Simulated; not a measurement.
# Sc vacancy in Na₃ScCl₆: how the atoms around it move

A Sc vacancy in Na₃ScCl₆, a crystal with space group P2₁/c: charge state +1, in a supercell of 59 atoms whose total spin moment was set to 2 μB. The atoms were relaxed with PBEsol.

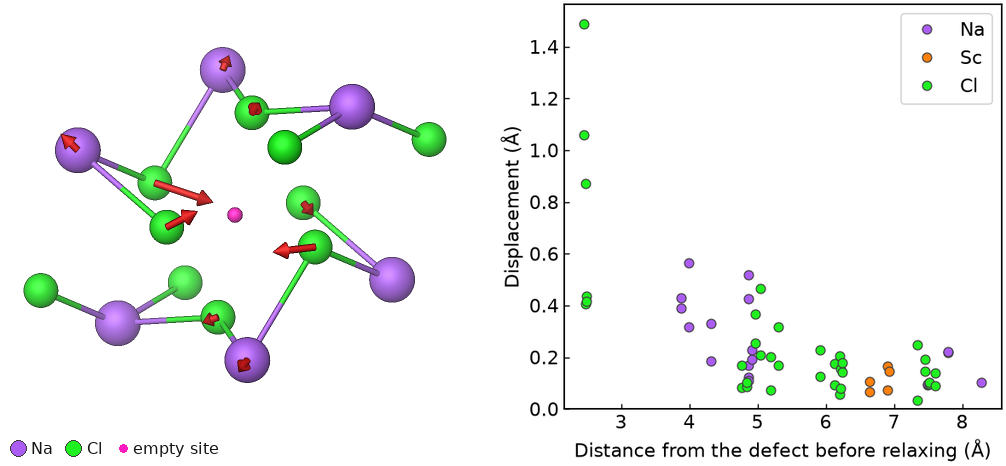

Left: the surroundings of the defect before relaxing, with arrows that show the displacements. Right: how far each atom moves.

The nearest neighbours of the empty site are six Cl. Some of them move toward it and others away: Cl from 2.46–2.49 Å to 1.20–2.73 Å. Most of their motion is sideways: the closest two of them approach each other from 3.46 to 2.01 Å. The largest displacement is 1.49 Å; beyond 4.9 Å, half the shortest distance between a defect and its periodic image, no atom moves by more than 0.47 Å.

Cost of the run (relaxation of atoms, PBEsol, spin-polarised, Na18Sc5Cl36, 59 atoms, charge +1, k-mesh 1×1×1, cutoff 420 eV): 28 min of wall time on 4 threads of Arm Neoverse V1, shared host.
